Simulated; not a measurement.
Geometry relaxation of YPO4 (part 1 of 2)

- system: YPO4 (P1, 24 atoms in the cell)
- method: DFT r2SCAN, scalar-relativistic, plane waves, PAW, no spin polarisation

The structure derives from a Materials Project entry. It belongs to a series of runs on one base structure; here: the perfect supercell shaken and relaxed. Figures and captions count atoms from 1; the log counts them from 0 in places.

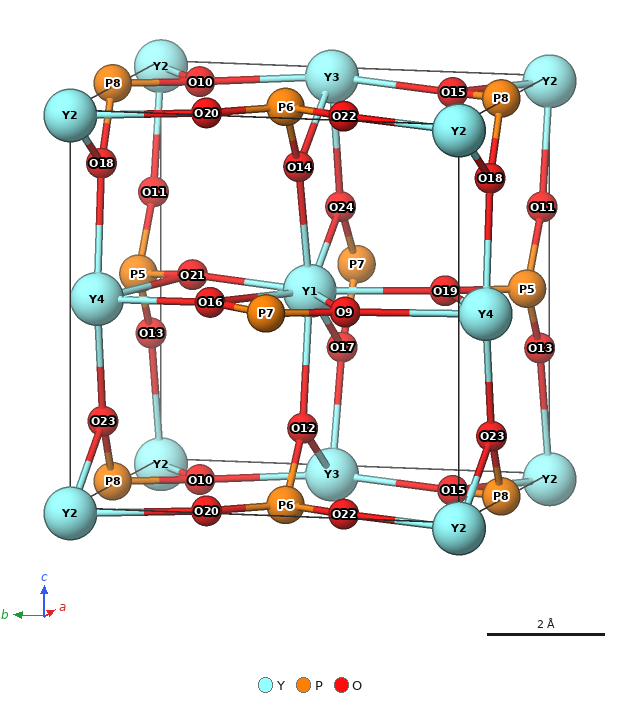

Figure 1. The starting structure (ball-and-stick view of the cell of the calculation, seen at an oblique angle; atoms are numbered from 1 in the order of the input).

The input
```yaml
crystal:
  lattice:
    - [0.0, 0.0, -6.0247947915]
    - [0.0, 6.9044533851, 0.0]
    - [6.9044533851, 0.0, 0.0]
  atoms:
    - { symbol: "Y", position: [0.5008502953, 0.5003005269, 0.5021575891] }
    - { symbol: "Y", position: [-0.0001097347, -0.0007826166, -0.0140905358] }
    - { symbol: "Y", position: [0.7483188655, 0.5005899527, 0.0100733484] }
    - { symbol: "Y", position: [0.2555578519, -0.0097464402, 0.4935525994] }
    - { symbol: P, position: [0.7480997792, -0.0013569981, 0.4958406267] }
    - { symbol: P, position: [0.251780592, 0.5044427694, -0.0050002936] }
    - { symbol: P, position: [0.0022443951, 0.4964971605, 0.5073685438] }
    - { symbol: P, position: [0.5018420699, 0.0074497705, 0.0042860801] }
    - { symbol: O, position: [0.1616166979, 0.3300486056, 0.4973182883] }
    - { symbol: O, position: [0.6590495676, 0.8198656126, -0.0037784797] }
    - { symbol: O, position: [0.9072438287, 0.9968934676, 0.6818065291] }
    - { symbol: O, position: [0.407780344, 0.4966438053, 0.1685434119] }
    - { symbol: O, position: [0.9024429677, 0.0020756445, 0.3275822117] }
    - { symbol: O, position: [0.4077647795, 0.5069403515, 0.8256061994] }
    - { symbol: O, position: [0.656560206, 0.1685254222, 0.9939719105] }
    - { symbol: O, position: [0.1530082503, 0.6756576006, 0.5095316469] }
    - { symbol: O, position: [0.8483216731, 0.4977703731, 0.3178271335] }
    - { symbol: O, position: [0.340629613, -0.0012089345, 0.8238484396] }
    - { symbol: O, position: [0.6034554712, 0.1756558463, 0.5019980424] }
    - { symbol: O, position: [0.0764516065, 0.6669714761, -0.0045915012] }
    - { symbol: O, position: [0.5937311518, 0.8235424469, 0.5190052538] }
    - { symbol: O, position: [0.089865141, 0.3168539885, 0.9988201278] }
    - { symbol: O, position: [0.354314413, 0.9981467691, 0.1739311436] }
    - { symbol: O, position: [0.8454735323, 0.5010097216, 0.6711950354] }
basis:
  ecutwfc: 500
  xc_grid: 3
kpoints:
  mp_grid: { grid: [2, 2, 2], shift: [0.5, 0.5, 0.5] }
hamiltonian:
  xc: r2scan
scf:
  occupations: { method: gaussian, width: 0.02 }
output:
  forces: true
  stress: false
  eigenvalues: true
relax:
  adjacent_minimum: "off"
  f_tol: 0.03
  max_steps: 25
```

Launched with:
```bash
dft run input.yaml --threads 8 --pin off --max-ram 14336MiB --backend cpu --events-out ev --progress --plain --runs-dir out
```

Output
```
Engine: dft, aarch64-unknown-linux-gnu
Pseudopotentials: kind: paw
Pseudopotential: Y, paw, valence charge 11, recommended cutoff 500 eV (meta_gga), Y.paw
Pseudopotential: P, paw, valence charge 5, recommended cutoff 500 eV (meta_gga), P.paw
Pseudopotential: O, paw, valence charge 6, recommended cutoff 500 eV (meta_gga), O.paw
Functional definition: r2SCAN
  parameter k0 = 0.174
  parameter k1 = 0.065
  parameter a1 = 4.9479
  exchange = r2scan_x(k0 = k0, k1 = k1, a1 = a1)
  correlation = r2scan_c
Crystal: 24 atoms, lattice volume = 287.211 Å³
Basis set: ecut = 500 eV, 7357 PW (Γ), exchange–correlation on 135×162×162 points (27 copies of the dense FFT grid, shifted against one another)
Bands: 104, of which v1, the nominal top of the filled ones, is band 80 counted from 1 (79 counted from 0)
Symmetry: 1 space group operations
Space group: P1 (ITA 1), of the structure as read, at distance tolerance 6.6e-5 Å
k-points: 4 of 8 (time reversal used)
Non-local potential: Y, projectors of the file, l = 0: 3, l = 1: 2, l = 2: 2, l = 3: 1
Non-local potential: P, projectors of the file, l = 0: 2, l = 1: 2, l = 2: 2
Non-local potential: O, projectors of the file, l = 0: 2, l = 1: 2, l = 2: 1
PAW form: soft (Blöchl's): semilocal exchange-correlation on the pseudo side does not see the compensation charge
PAW frozen core: Y, regenerated for the run's functional (the file was generated under x = pbe(κ = 0.804, μ = 0.2195149727645171), c = pbe(β = 0.06672455060314922))
PAW frozen core: P, regenerated for the run's functional (the file was generated under x = pbe(κ = 0.804, μ = 0.2195149727645171), c = pbe(β = 0.06672455060314922))
PAW frozen core: O, regenerated for the run's functional (the file was generated under x = pbe(κ = 0.804, μ = 0.2195149727645171), c = pbe(β = 0.06672455060314922))
PAW one-centre angular grid: Y, 590 points (default); XC on 160 Gauss nodes
PAW one-centre angular grid: P, 302 points (default); XC on 160 Gauss nodes
PAW one-centre angular grid: O, 302 points (default); XC on 160 Gauss nodes
Initial density: superposition of atomic densities (neutral atoms: chi_scale 0, normalization atom), corrected by the library's trained network
Initial wavefunctions: pseudopotential atomic-orbital guess
Functional: x = r2scan, c = r2scan; τ floored in thin density (d = 2e-4 eV/Å³)
SCF iter   1: F=—  HF=-27608.784644 eV  |F-HF|=—  |Δ(HF+E_count)|=         —  Δρ=9.29e-3  dr2=2.62e-1  dr2_τ=2.22e0  ethr=1.77e-3  ⟨swp⟩=6.2  Hψ=1957  notcnv=0  defer=38
preconditioner: auto → Resta (q_TF=auto, 2.475 Å⁻¹)  ε∞=3.3  [insulator: Δε(μ)=6.789 eV  Ē_g=17.862 eV  σ=0.020 eV  W_gap=1.00  n_scr=80 (ndim 8)  ℏωp=27.0 eV  f_vac=0.038  D(μ)=0.00/eV (n_scr^D=0)  ε∞_Penn≈3.3]
SCF iter   2: F=—  HF=-27609.333081 eV  |F-HF|=—  |Δ(HF+E_count)|=   5.48e-1  Δρ=5.29e-3  dr2=5.27e-2  dr2_τ=6.38e-3  ethr=1.64e-4  ⟨swp⟩=3.0  Hψ=828  notcnv=0  defer=74
SCF iter   3: F=—  HF=-27609.323184 eV  |F-HF|=—  |Δ(HF+E_count)|=   9.90e-3  Δρ=1.32e-3  dr2=3.82e-3  dr2_τ=6.92e-4  ethr=3.29e-5  ⟨swp⟩=4.0  Hψ=705  notcnv=0  defer=74
SCF iter   4: F=—  HF=-27609.322238 eV  |F-HF|=—  |Δ(HF+E_count)|=   9.46e-4  Δρ=3.33e-4  dr2=2.20e-4  dr2_τ=4.75e-5  ethr=2.39e-6  ⟨swp⟩=2.0  Hψ=604  notcnv=0  defer=74
SCF iter   5: F=—  HF=-27609.322272 eV  |F-HF|=—  |Δ(HF+E_count)|=   3.44e-5  Δρ=1.57e-4  dr2=5.64e-5  dr2_τ=9.76e-6  ethr=1.37e-7  ⟨swp⟩=2.0  Hψ=618  notcnv=0  defer=74
SCF iter   6: F=-27609.322272 eV  HF=-27609.322272 eV  |F-HF|=4.42e-7  |Δ(HF+E_count)|=   6.39e-7  Δρ=2.78e-5  dr2=2.16e-6  dr2_τ=2.16e-7  ethr=1.41e-8  ⟨swp⟩=17.2  Hψ=2629  notcnv=0
SCF 1 converged in 6 iterations: F = -27609.322272 eV  dr2 = 2.16e-6
  greatest PAW one-centre occupation: 0.996 electrons in one spin orbital (limit 2), on the Y atom at site 2 (counted from 0), in its partial waves of l = 0
relax step   1: F+E_penalty+E_count = -27609.32227225 eV  Δ(F+E_penalty+E_count) = +0.000e0 eV  max|allowed force component| = 5.210e0 eV/Å  Δτ_max = 0.0000 Å  (6 SCF iters, dr2 threshold 2.25e-5 eV, accepted)
Initial density: handed on by an earlier stage of this run
Initial wavefunctions: those handed on with the density
iter 1 solved again at ethr=2.03e-4 eV; its pass at ethr=3.10e-3 eV (dr2=3.24e-1 eV) is discarded
SCF iter   1: F=—  HF=-27609.801516 eV  |F-HF|=—  |Δ(HF+E_count)|=         —  Δρ=1.43e-2  dr2=3.25e-1  dr2_τ=5.52e0  ethr=2.03e-4  ⟨swp⟩=2.0  Hψ=1667  notcnv=0  defer=80
preconditioner: auto → Resta (q_TF=auto, 2.475 Å⁻¹)  ε∞=3.3  [insulator: Δε(μ)=6.740 eV  Ē_g=17.675 eV  σ=0.020 eV  W_gap=1.00  n_scr=80 (ndim 8)  ℏωp=27.0 eV  f_vac=0.040  D(μ)=0.00/eV (n_scr^D=0)  ε∞_Penn≈3.3]
SCF iter   2: F=—  HF=-27610.060471 eV  |F-HF|=—  |Δ(HF+E_count)|=   2.59e-1  Δρ=7.75e-3  dr2=8.72e-2  dr2_τ=9.31e-3  ethr=2.03e-4  ⟨swp⟩=2.8  Hψ=676  notcnv=0  defer=80
SCF iter   3: F=—  HF=-27610.058729 eV  |F-HF|=—  |Δ(HF+E_count)|=   1.74e-3  Δρ=2.90e-3  dr2=1.55e-2  dr2_τ=3.22e-3  ethr=5.45e-5  ⟨swp⟩=3.0  Hψ=664  notcnv=0  defer=80
SCF iter   4: F=—  HF=-27610.056917 eV  |F-HF|=—  |Δ(HF+E_count)|=   1.81e-3  Δρ=7.09e-4  dr2=8.50e-4  dr2_τ=1.12e-4  ethr=9.70e-6  ⟨swp⟩=2.0  Hψ=577  notcnv=0  defer=80
SCF iter   5: F=—  HF=-27610.057508 eV  |F-HF|=—  |Δ(HF+E_count)|=   5.91e-4  Δρ=1.82e-4  dr2=7.48e-5  dr2_τ=1.23e-5  ethr=5.31e-7  ⟨swp⟩=2.0  Hψ=636  notcnv=0  defer=80
SCF iter   6: F=—  HF=-27610.057540 eV  |F-HF|=—  |Δ(HF+E_count)|=   3.20e-5  Δρ=1.00e-4  dr2=2.24e-5  dr2_τ=3.26e-6  ethr=4.68e-8  ⟨swp⟩=18.5  Hψ=2381  notcnv=0
SCF iter   7: F=-27610.057537 eV  HF=-27610.057537 eV  |F-HF|=5.61e-8  |Δ(HF+E_count)|=   2.79e-6  Δρ=2.94e-5  dr2=1.78e-6  dr2_τ=2.24e-7  ethr=1.40e-8  ⟨swp⟩=7.0  Hψ=1518  notcnv=0
SCF 2 converged in 7 iterations: F = -27610.057537 eV  dr2 = 1.78e-6
relax step   2: F+E_penalty+E_count = -27610.05753744 eV  Δ(F+E_penalty+E_count) = -7.353e-1 eV  max|allowed force component| = 3.084e0 eV/Å  Δτ_max = 0.1323 Å  (7 SCF iters, dr2 threshold 1.00e-4 eV, accepted)
SCF iter   1: F=—  HF=-27610.320514 eV  |F-HF|=—  |Δ(HF+E_count)|=         —  Δρ=1.23e-2  dr2=3.40e-1  dr2_τ=3.05e0  ethr=1.36e-3  ⟨swp⟩=6.5  Hψ=1185  notcnv=0  defer=70
preconditioner: auto → Resta (q_TF=auto, 2.475 Å⁻¹)  ε∞=3.3  [insulator: Δε(μ)=6.863 eV  Ē_g=17.727 eV  σ=0.020 eV  W_gap=1.00  n_scr=80 (ndim 8)  ℏωp=27.0 eV  f_vac=0.039  D(μ)=0.00/eV (n_scr^D=0)  ε∞_Penn≈3.3]
SCF iter   2: F=—  HF=-27610.618565 eV  |F-HF|=—  |Δ(HF+E_count)|=   2.98e-1  Δρ=6.80e-3  dr2=8.08e-2  dr2_τ=7.38e-3  ethr=2.13e-4  ⟨swp⟩=3.0  Hψ=824  notcnv=0  defer=80
SCF iter   3: F=—  HF=-27610.611097 eV  |F-HF|=—  |Δ(HF+E_count)|=   7.47e-3  Δρ=2.15e-3  dr2=1.15e-2  dr2_τ=2.13e-3  ethr=5.05e-5  ⟨swp⟩=3.0  Hψ=652  notcnv=0  defer=80
SCF iter   4: F=—  HF=-27610.609823 eV  |F-HF|=—  |Δ(HF+E_count)|=   1.27e-3  Δρ=6.57e-4  dr2=8.84e-4  dr2_τ=1.36e-4  ethr=7.19e-6  ⟨swp⟩=2.0  Hψ=580  notcnv=0  defer=80
SCF iter   5: F=—  HF=-27610.610125 eV  |F-HF|=—  |Δ(HF+E_count)|=   3.02e-4  Δρ=1.57e-4  dr2=6.21e-5  dr2_τ=1.03e-5  ethr=5.52e-7  ⟨swp⟩=2.0  Hψ=567  notcnv=0  defer=80
SCF iter   6: F=-27610.610161 eV  HF=-27610.610161 eV  |F-HF|=1.64e-9  |Δ(HF+E_count)|=   3.58e-5  Δρ=4.97e-5  dr2=5.29e-6  dr2_τ=5.74e-7  ethr=3.88e-8  ⟨swp⟩=18.2  Hψ=2496  notcnv=0
SCF 3 converged in 6 iterations: F = -27610.610161 eV  dr2 = 5.29e-6
  greatest PAW one-centre occupation: 0.996 electrons in one spin orbital (limit 2), on the Y atom at site 1 (counted from 0), in its partial waves of l = 0
relax step   3: F+E_penalty+E_count = -27610.61016082 eV  Δ(F+E_penalty+E_count) = -5.526e-1 eV  max|allowed force component| = 6.396e-2 eV/Å  Δτ_max = 0.1277 Å  (6 SCF iters, dr2 threshold 1.00e-4 eV, accepted)
SCF iter   1: F=—  HF=-27610.610680 eV  |F-HF|=—  |Δ(HF+E_count)|=         —  Δρ=7.66e-4  dr2=9.36e-4  dr2_τ=1.94e-2  ethr=1.13e-5  ⟨swp⟩=3.0  Hψ=848  notcnv=0  defer=80
preconditioner: auto → Resta (q_TF=auto, 2.475 Å⁻¹)  ε∞=3.3  [insulator: Δε(μ)=6.935 eV  Ē_g=17.762 eV  σ=0.020 eV  W_gap=1.00  n_scr=80 (ndim 8)  ℏωp=27.0 eV  f_vac=0.038  D(μ)=0.00/eV (n_scr^D=0)  ε∞_Penn≈3.3]
SCF iter   2: F=—  HF=-27610.612195 eV  |F-HF|=—  |Δ(HF+E_count)|=   1.52e-3  Δρ=4.47e-4  dr2=3.27e-4  dr2_τ=2.52e-5  ethr=5.85e-7  ⟨swp⟩=2.0  Hψ=816  notcnv=0  defer=80
SCF iter   3: F=—  HF=-27610.612163 eV  |F-HF|=—  |Δ(HF+E_count)|=   3.18e-5  Δρ=1.90e-4  dr2=7.05e-5  dr2_τ=1.68e-5  ethr=2.04e-7  ⟨swp⟩=2.0  Hψ=574  notcnv=0  defer=80
SCF iter   4: F=—  HF=-27610.611437 eV  |F-HF|=—  |Δ(HF+E_count)|=   7.26e-4  Δρ=5.33e-5  dr2=3.84e-6  dr2_τ=8.34e-7  ethr=4.41e-8  ⟨swp⟩=2.0  Hψ=570  notcnv=0  defer=80
SCF iter   5: F=—  HF=-27610.611439 eV  |F-HF|=—  |Δ(HF+E_count)|=   2.18e-6  Δρ=1.88e-5  dr2=5.97e-7  dr2_τ=6.34e-8  ethr=2.40e-9  ⟨swp⟩=2.0  Hψ=526  notcnv=0  defer=80
SCF iter   6: F=-27610.611439 eV  HF=-27610.611439 eV  |F-HF|=2.90e-9  |Δ(HF+E_count)|=   4.59e-7  Δρ=3.31e-6  dr2=2.02e-8  dr2_τ=2.19e-9  ethr=6.25e-11  ⟨swp⟩=15.0  Hψ=2327  notcnv=0
SCF 4 converged in 6 iterations: F = -27610.611439 eV  dr2 = 2.02e-8
  greatest PAW one-centre occupation: 0.996 electrons in one spin orbital (limit 2), on the Y atom at site 0 (counted from 0), in its partial waves of l = 0
relax step   4: F+E_penalty+E_count = -27610.61143921 eV  Δ(F+E_penalty+E_count) = -1.278e-3 eV  max|allowed force component| = 2.142e-3 eV/Å  Δτ_max = 0.0094 Å  (6 SCF iters, accepted)
iter 1 solved again at ethr=1.27e-11 eV; its pass at ethr=3.10e-3 eV (dr2=2.03e-8 eV) is discarded
SCF iter   1: F=—  HF=-27610.611439 eV  |F-HF|=—  |Δ(HF+E_count)|=         —  Δρ=3.31e-6  dr2=2.02e-8  dr2_τ=2.19e-9  ethr=1.27e-11  ⟨swp⟩=1.0  Hψ=1160  notcnv=0
preconditioner: auto → Resta (q_TF=auto, 2.475 Å⁻¹)  ε∞=3.3  [insulator: Δε(μ)=6.936 eV  Ē_g=17.762 eV  σ=0.020 eV  W_gap=1.00  n_scr=80 (ndim 8)  ℏωp=27.0 eV  f_vac=0.038  D(μ)=0.00/eV (n_scr^D=0)  ε∞_Penn≈3.3]
SCF iter   2: F=-27610.611439 eV  HF=-27610.611439 eV  |F-HF|=2.48e-9  |Δ(HF+E_count)|=   1.04e-9  Δρ=1.45e-6  dr2=4.11e-9  dr2_τ=5.46e-10  ethr=1.26e-11  ⟨swp⟩=4.0  Hψ=1046  notcnv=0
SCF 5 converged in 2 iterations: F = -27610.611439 eV  dr2 = 4.11e-9
```

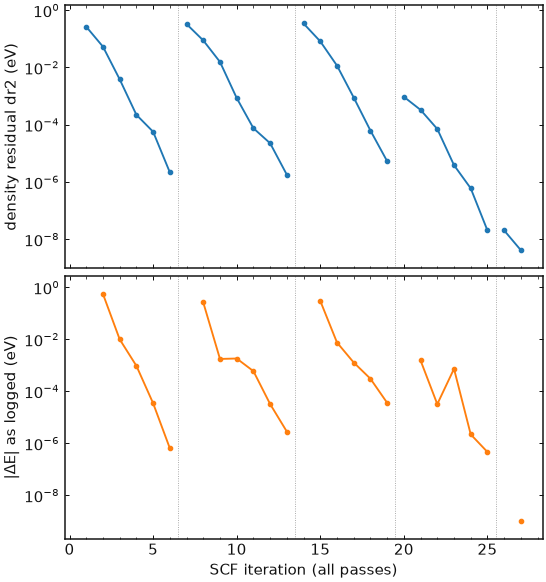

Figure 2. Convergence of the self-consistent field: density residual dr2 and size of the energy change against the SCF iteration. Dotted lines part the SCF passes that the log prints in full.

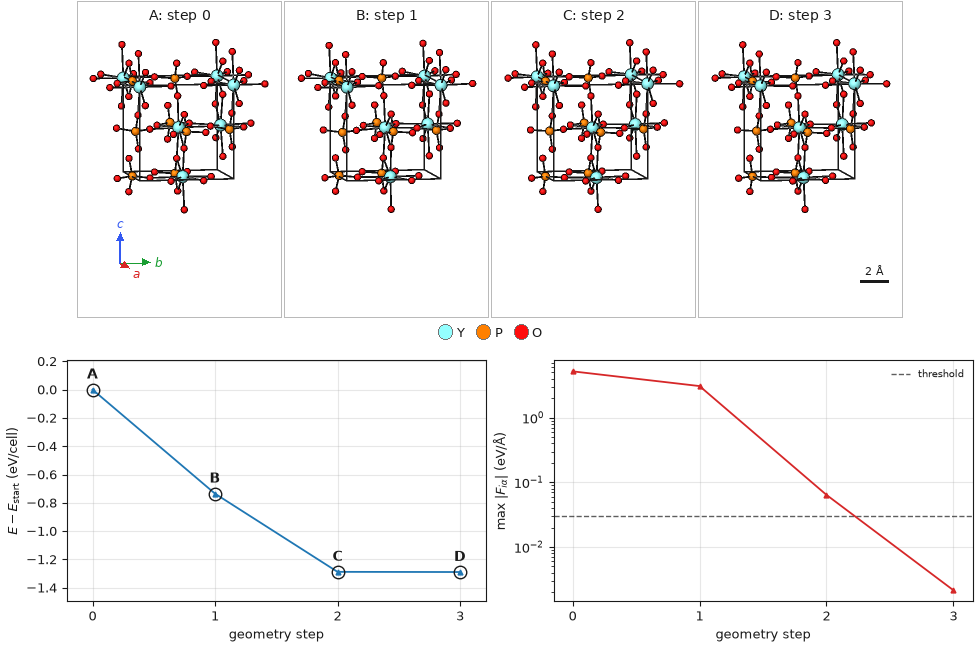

Figure 3. Frames of the relaxation (ball-and-stick view of the cell of the calculation, with bonded neighbours outside it, seen slightly off an axis) above the curves, on which the letters mark them (the first geometry is step 0 here and step 1 in the log).

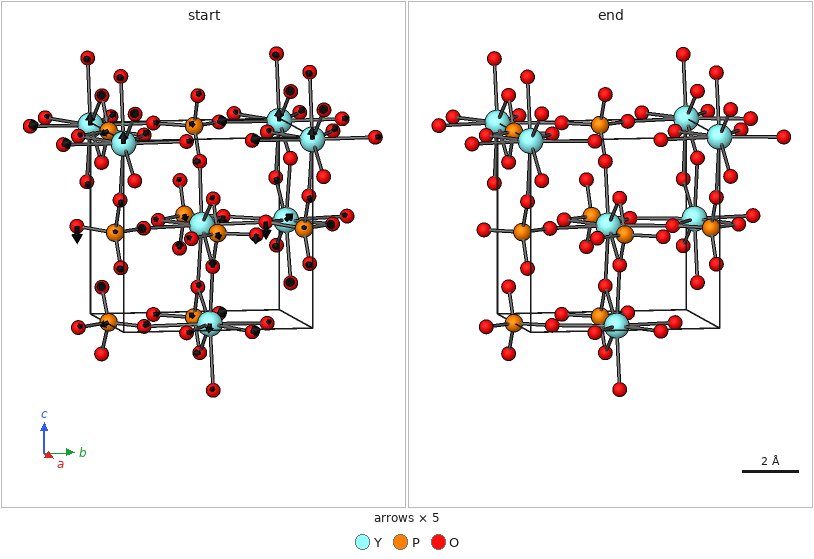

Figure 4. Before (left) and after (right) the relaxation, at one scale (ball-and-stick view of the cell of the calculation, with bonded neighbours outside it, seen slightly off an axis). The black arrows give the displacements, magnified 5 times. Over 3 geometry steps the energy falls by 1.289 eV per cell of the calculation. The largest force component goes from 5.2 to 0.0021 eV/Å. The atom that moves furthest is O21 (0.13 Å). Largest moves by element: O 0.13 Å, Y 0.10 Å, P 0.07 Å. The cell stays as it was. Among the contacts that change: Y2–O11 2.173 → 2.312 Å, Y2–O23 2.499 → 2.380 Å, Y2–O13 2.431 → 2.312 Å, Y3–O17 2.209 → 2.312 Å. Among the angles that change: Y2–O20–P6 148.1° → 155.1°, O11–P5–O21 105.9° → 112.8°, Y3–O17–P7 160.5° → 155.1°. The space group (tolerance 0.01 Å) goes from P1 (No. 1) to I4_1/amd (No. 141). (Atoms are counted from 1 in the order of the input.)

```
SCF converged after 2 iterations
Free energy (F): -27610.611439 eV
Harris-Foulkes:  -27610.611439 eV  (|F-HF|=2.48e-9)
Internal energy: -27610.611439 eV  (E = F + TS)
E sigma→0 (E₀):  -27610.611439 eV
Fermi energy:    9.617327 eV
--- Per-component energies (eV) ---
  E_band       = -721.004051
  E_kinetic    = 4401.513921
  E_local      = -8532.629363  (includes V_loc(G=0)·N_el)
  E_nonlocal   = 1073.651531
  E_hartree    = 2936.604017
  E_xc         = -2105.100334
  E_vxc        = -2880.267252  (∫ρ·V_xc dr)
  E_paw        = -16237.066938  (= ΣΔE_a)
  E_vpaw       = -831.271532  (= ΣTr[D̂ρ^β])
  E_aug_tail   = 0.016277  (compensation charges beyond the density's cutoff)
  E_vtau       = 174.774325  (kinetic-family band-sum trace: ∫τ·v_τ [+ j·A + Jᵃ·Aᵃ] dr)
  E_ewald      = -9146.110312
  E_core_change = -1.490237  (= ΣΔE_core)
  E_smearing   = -0.000000  (= −TS)
  E_closure    = -0.000000  (closes the sum)
  Σ components = -27610.611439   (vs F -27610.611439, Δ=0.00e0)
```

Time and hardware: the r2SCAN relaxation behind this (24 atoms in its input) took 24 s (wall time) on 8 threads of Arm Neoverse V1, with a peak memory of 1.2 GiB. The host was shared with other jobs. The program was a development build.
